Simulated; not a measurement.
# HfO2: single-point calculation

System: HfO2 (Fm-3m, 3 atoms in the cell).
Method: DFT, revPBE, dispersion d3bjatm, plane waves, PAW, no spin polarisation.

The structure derives from an entry of the Crystallography Open Database. Figures and captions count atoms from 1; the log counts them from 0 in places.

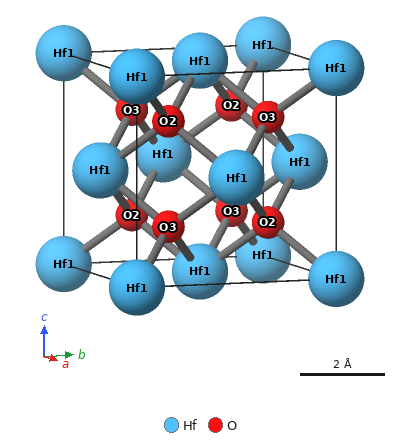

*The structure as given in the input (ball-and-stick view of the cell 4 times as large as that of the calculation, set on its symmetry axes, seen slightly off an axis; atoms are numbered from 1 in the order of the input).*

Summary

- outcome: converged
- space group (tolerance 0.01 Å): Fm-3m (225)
- electrons treated: 38
- free energy: −16873.9217 eV
- Fermi energy: 15.836 eV
- gap on the k-point mesh: 3.83 eV
- pressure: −2.73 GPa
- largest force (length of the vector): under 0.001 eV/Å
- hardware: 1 thread of AMD EPYC (Zen 3), 32 GiB of memory available, shared host
- wall time: 1.4 s
- peak memory: 0.33 GiB

Settings chosen away from the usual ones: hamiltonian.xc set to revpbe (from pbe); hamiltonian.dispersion set to d3bjatm; basis.ecutwfc removed. Spin–orbit coupling is left out, which matters for Hf.

Input
```yaml
crystal:
  lattice:
    - [0.0, 2.5488057612, 2.5488057612]
    - [2.5488057612, 0.0, 2.5488057612]
    - [2.5488057612, 2.5488057612, 0.0]
  atoms:
    - { symbol: Hf, position: [0.0, 0.0, 0.0] }
    - { symbol: O, position: [0.25, 0.25, 0.25] }
    - { symbol: O, position: [0.75, 0.75, 0.75] }
kpoints:
  mp_grid: { grid: [8, 8, 8] }
hamiltonian:
  xc: revpbe
  dispersion: d3bjatm
scf:
  occupations: { method: fixed }
output:
  forces: true
  eigenvalues: true
  stress: true
```

Launch command:
```bash
dft run input.yaml --threads 1 --pin off --max-ram 3072MiB --backend cpu --events-out ev --progress --plain --runs-dir out
```

The program's output
```
Engine: dft, x86_64-unknown-linux-gnu
Pseudopotentials: kind: paw
Pseudopotential: Hf, paw, valence charge 26, recommended cutoff 420 eV (normal), Hf.paw
Pseudopotential: O, paw, valence charge 6, recommended cutoff 420 eV (normal), O.paw
Functional definition: revPBE
  parameter kappa = 1.245
  parameter beta = 0.06672455060314922
  exchange = pbe_x(kappa = kappa, mu = beta*pi^2/3)
  correlation = pbe_c(beta = beta)
Crystal: 3 atoms, lattice volume = 33.116 Å³
Basis set: ecut = 420 eV, 645 PW (Γ), exchange–correlation on 50×50×50 points (8 copies of the dense FFT grid, shifted against one another)
Bands: 23, of which v1, the nominal top of the filled ones, is band 19 counted from 1 (18 counted from 0)
Symmetry: 48 space group operations
Space group: Fm-3m (ITA 225), of the structure as read, at distance tolerance 3.2e-5 Å
k-points: 29 of 512
Non-local potential: Hf, projectors of the file, l = 0: 3, l = 1: 2, l = 2: 2, l = 3: 3
Non-local potential: O, projectors of the file, l = 0: 2, l = 1: 2, l = 2: 1
PAW form: soft (Blöchl's): semilocal exchange-correlation on the pseudo side does not see the compensation charge
PAW frozen core: Hf, regenerated for the run's functional, and the local potential with it (the file was generated under x = pbe(κ = 0.804, μ = 0.2195149727645171), c = pbe(β = 0.06672455060314922))
PAW frozen core: O, regenerated for the run's functional, and the local potential with it (the file was generated under x = pbe(κ = 0.804, μ = 0.2195149727645171), c = pbe(β = 0.06672455060314922))
PAW one-centre angular grid: Hf, 590 points (default); XC on 64 Gauss nodes
PAW one-centre angular grid: O, 110 points (default); XC on 64 Gauss nodes
Initial density: superposition of atomic densities (neutral atoms: chi_scale 0, normalization atom), corrected by the library's trained network
Initial wavefunctions: pseudopotential atomic-orbital guess
Functional: x = revpbe(κ = 1.245, μ = 0.2195149727645171), c = pbe(β = 0.06672455060314922)
SCF iter   1: F=—  HF=-16873.920606 eV  |F-HF|=—  |Δ(HF+E_count)|=         —  Δρ=4.05e-3  dr2=5.51e-3  ethr=1.77e-3  ⟨swp⟩=4.0  Hψ=2173  notcnv=0  defer=57
preconditioner: auto → none  [insulator: Δε(μ)=3.862 eV  Ē_g=18.279 eV  n_scr=14 (ndim 8)  ℏωp=38.7 eV  f_vac=0.064  ε∞_Penn≈5.5]
SCF iter   2: F=—  HF=-16873.921564 eV  |F-HF|=—  |Δ(HF+E_count)|=   9.58e-4  Δρ=3.20e-3  dr2=2.05e-3  ethr=1.45e-5  ⟨swp⟩=2.0  Hψ=1386  notcnv=0  defer=58
SCF iter   3: F=—  HF=-16873.921265 eV  |F-HF|=—  |Δ(HF+E_count)|=   2.99e-4  Δρ=9.79e-4  dr2=2.09e-4  ethr=5.40e-6  ⟨swp⟩=2.0  Hψ=1114  notcnv=0  defer=58
SCF iter   4: F=—  HF=-16873.921556 eV  |F-HF|=—  |Δ(HF+E_count)|=   2.91e-4  Δρ=1.66e-4  dr2=6.40e-6  ethr=5.49e-7  ⟨swp⟩=2.0  Hψ=1156  notcnv=0  defer=57
SCF iter   5: F=—  HF=-16873.921666 eV  |F-HF|=—  |Δ(HF+E_count)|=   1.10e-4  Δρ=7.47e-5  dr2=1.05e-6  ethr=1.68e-8  ⟨swp⟩=2.2  Hψ=1238  notcnv=0  defer=1
SCF iter   6: F=—  HF=-16873.921667 eV  |F-HF|=—  |Δ(HF+E_count)|=   9.73e-7  Δρ=2.86e-5  dr2=2.81e-7  ethr=2.75e-9  ⟨swp⟩=2.0  Hψ=1210  notcnv=0  defer=6
SCF iter   7: F=-16873.921667 eV  HF=-16873.921667 eV  |F-HF|=4.09e-8  |Δ(HF+E_count)|=   1.10e-7  Δρ=1.57e-5  dr2=7.02e-8  ethr=2.63e-10  ⟨swp⟩=6.4  Hψ=3198  notcnv=0
SCF 1 converged in 7 iterations: F = -16873.921667 eV  dr2 = 7.02e-8
  greatest PAW one-centre occupation: 0.999 electrons in one spin orbital (limit 2), on the Hf atom at site 0 (counted from 0), in its partial waves of l = 0
```

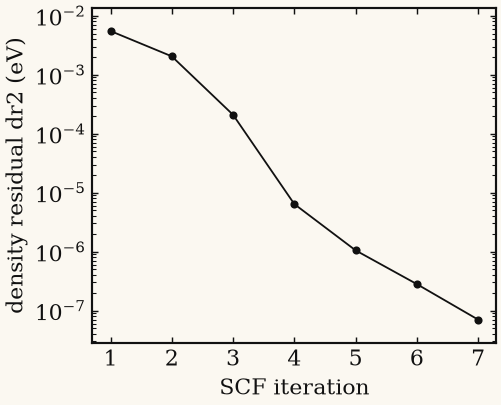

*Convergence of the self-consistent field: density residual dr2 against the SCF iteration.*

The residual falls at every step.

```
SCF converged after 7 iterations
Free energy (F): -16873.921667 eV
Harris-Foulkes:  -16873.921667 eV  (|F-HF|=4.09e-8)
Internal energy: -16873.921667 eV  (E = F + TS)
E sigma→0 (E₀):  -16873.921667 eV
Fermi energy:    15.836138 eV
--- Per-component energies (eV) ---
  E_band       = 43.298559
  E_kinetic    = 771.664671
  E_local      = -5781.789340  (includes V_loc(G=0)·N_el)
  E_nonlocal   = -1149.928879
  E_hartree    = 2650.411182
  E_xc         = -448.551411
  E_vxc        = -454.956134  (∫ρ·V_xc dr)
  E_paw        = -7252.944300  (= ΣΔE_a)
  E_vpaw       = 1357.501475  (= ΣTr[D̂ρ^β])
  E_aug_tail   = 0.004971  (compensation charges beyond the density's cutoff)
  E_ewald      = -5661.352967
  E_disp       = -1.272478  (pairwise vdW)
  E_core_change = -0.163115  (= ΣΔE_core)
  E_smearing   = -0.000000  (= −TS)
  E_closure    = 0.000000  (closes the sum)
  Σ components = -16873.921667   (vs F -16873.921667, Δ=0.00e0)
--- Forces (eV/Å), atoms counted from 1 ---
  atom   1  Hf    -0.00000000     0.00000000    -0.00000000
  atom   2  O      0.00000000    -0.00000000     0.00000000
  atom   3  O     -0.00000000     0.00000000     0.00000000
  max |Σ_I F_I| component: 2.31e-18 eV/Å
--- Stress (GPa, compression-positive) ---
       -2.733201       0.000000       0.000000
       -0.000000      -2.733201      -0.000000
       -0.000000       0.000000      -2.733201
  P = ⅓ Tr σ = -2.7332 GPa (-27.332 kbar)
--- Band table (eV; the first three rows and the last of 29) ---
  k-point 0: bands = ["-45.3241", "-13.8423", "-13.8423", "-13.8423", "-2.8930", "-0.1381", "4.7968", "4.7968", "4.7968", "4.8599", "4.8599", "4.8599", "5.0573", "10.5529", "10.5529", "10.5529", "15.2272", "15.2272", "15.2272", "19.7404", "19.7404", "21.6094", "26.0800"]
  k-point 1: bands = ["-45.3222", "-13.9057", "-13.8492", "-13.8492", "-2.6964", "-0.2739", "4.7998", "4.7998", "4.8007", "4.8546", "4.8546", "4.8600", "5.0146", "10.7034", "10.7034", "10.9685", "14.7725", "14.9513", "14.9513", "20.0155", "20.0155", "22.2180", "25.4127"]
  k-point 2: bands = ["-45.3177", "-14.0534", "-13.8659", "-13.8659", "-2.2296", "-0.5557", "4.8058", "4.8058", "4.8125", "4.8443", "4.8443", "4.8604", "4.9380", "11.0736", "11.0736", "11.9309", "13.8666", "14.4398", "14.4398", "20.4307", "20.4307", "22.8498", "24.9347"]
  k-point 28: bands = ["-45.3071", "-14.1195", "-14.1195", "-13.9601", "-1.0383", "-1.0383", "4.8231", "4.8244", "4.8255", "4.8301", "4.8301", "4.8503", "4.8503", "10.6224", "10.8426", "13.2846", "13.2846", "14.4240", "15.6320", "20.6576", "20.9817", "22.7948", "22.7948"]
```
